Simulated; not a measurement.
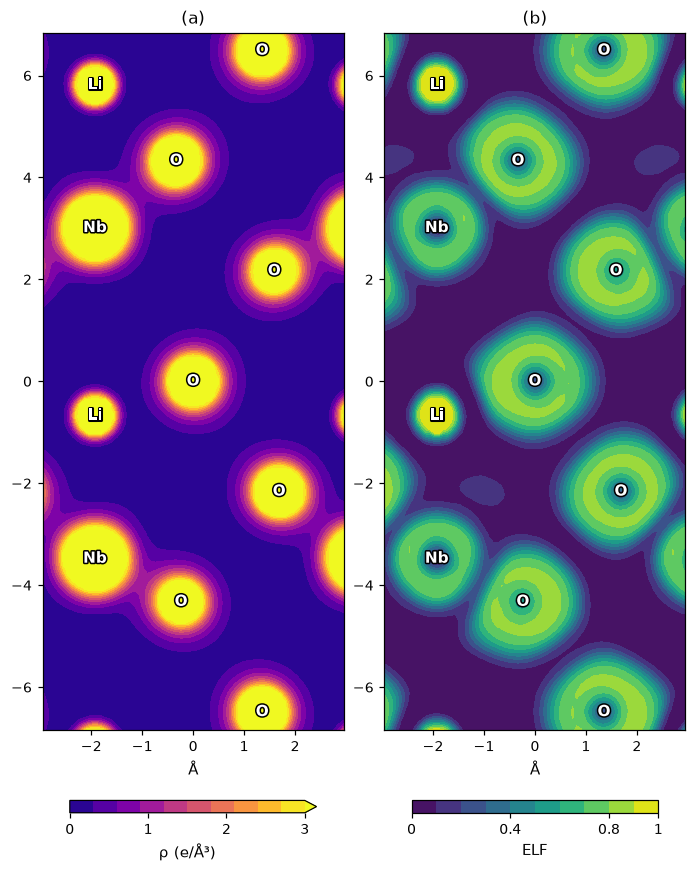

LiNbO₃. (a) valence electron density; (b) electron localisation function on the (100) plane of the conventional cell.

Space group R3c; a point of a scan over the structure, not its minimum; PAW files of the earlier set (soft_1).

All numbers below come from an electronic-structure code, DFT LDA, scalar-relativistic, plane waves, PAW.

Core electrons are frozen (PAW), and the valence fields are smoothed inside the atomic spheres.

Input file:

```
crystal:
  lattice:
    - [2.6018863561, 1.5021997881, 4.3253758783]
    - [-2.6018863561, 1.5021997881, 4.3253758783]
    - [0.0, -3.0043995761, 4.3253758783]
  atoms:
    - { symbol: Li, position: [0.2820532489, 0.2820532489, 0.2820532489] }
    - { symbol: Li, position: [0.7820532489, 0.7820532489, 0.7820532489] }
    - { symbol: Nb, position: [0.998542538, 0.998542538, 0.998542538] }
    - { symbol: Nb, position: [0.498542538, 0.498542538, 0.498542538] }
    - { symbol: O, position: [0.1062571809, 0.3667678423, 0.71804919] }
    - { symbol: O, position: [0.71804919, 0.1062571809, 0.3667678423] }
    - { symbol: O, position: [0.3667678423, 0.71804919, 0.1062571809] }
    - { symbol: O, position: [0.21804919, 0.8667678423, 0.6062571809] }
    - { symbol: O, position: [0.8667678423, 0.6062571809, 0.21804919] }
    - { symbol: O, position: [0.6062571809, 0.21804919, 0.8667678423] }
basis:
  ecutwfc: 520.0
kpoints:
  mp_grid: { grid: [6, 6, 6] }
hamiltonian:
  xc: lda
  pseudopotentials: { kind: paw, paw: { folder: soft_1 } }
scf:
  occupations: { method: gaussian, width: 0.05 }
output:
  forces: true
  stress: true
  eigenvalues: true
  write_density: true
  write_potential: true
  elf: true
  volumetric_format: npy
```

Command:

```sh
dft run input.yaml --threads 4 --pin off --max-ram 8192MiB --backend cpu --events-out ev --progress --plain --runs-dir out
```

Below, planes, directions and counts refer to the conventional cell (a = 5.20 Å, b = 5.20 Å, c = 12.98 Å, α = 90.00°, β = 90.00°, γ = 120.00°).

Describe what can be read from this map.

Atoms in the plane: Li, Nb and O.
Nb–O (1.90 Å): ρ is about 1.1 e/Å³ halfway; the ELF peaks at about 0.80 in the valence shell of O, 0.5 Å from its nucleus, and drops to about 0.25 between the two atoms (no shared electron pair shows on this line).
Li–O (2.04 Å): the density is about 0.29 e/Å³ at the midpoint; the ELF peaks at about 0.85 in the valence shell of O, 0.6 Å from its nucleus, and falls to about 0.05 next to Li; a closed-shell, largely ionic contact.
Nb–O (2.07 Å): ρ at the midpoint is about 0.72 e/Å³; the ELF peaks at about 0.80 in the valence shell of O, 0.6 Å from its nucleus, and drops to about 0.20 between the two atoms: no shared electron pair shows on this line.
Li–O (2.19 Å): ρ at the midpoint is about 0.22 e/Å³; the ELF peaks at about 0.80 in the valence shell of O, 0.6 Å from its nucleus, and falls to about 0 next to Li: a largely ionic contact.
Between the atoms the lowest density in this plane is 0.02 e/Å³.
The features right at Li and Nb lie inside the PAW spheres, where the map follows smoothed inner orbitals and isn't to be read closely.

Cost: the LDA single point behind this (10 atoms in its input) needed 5.3 s on 4 threads of Arm Neoverse V2, with a peak memory of 0.49 GiB. The host was shared, and the program was a development build.
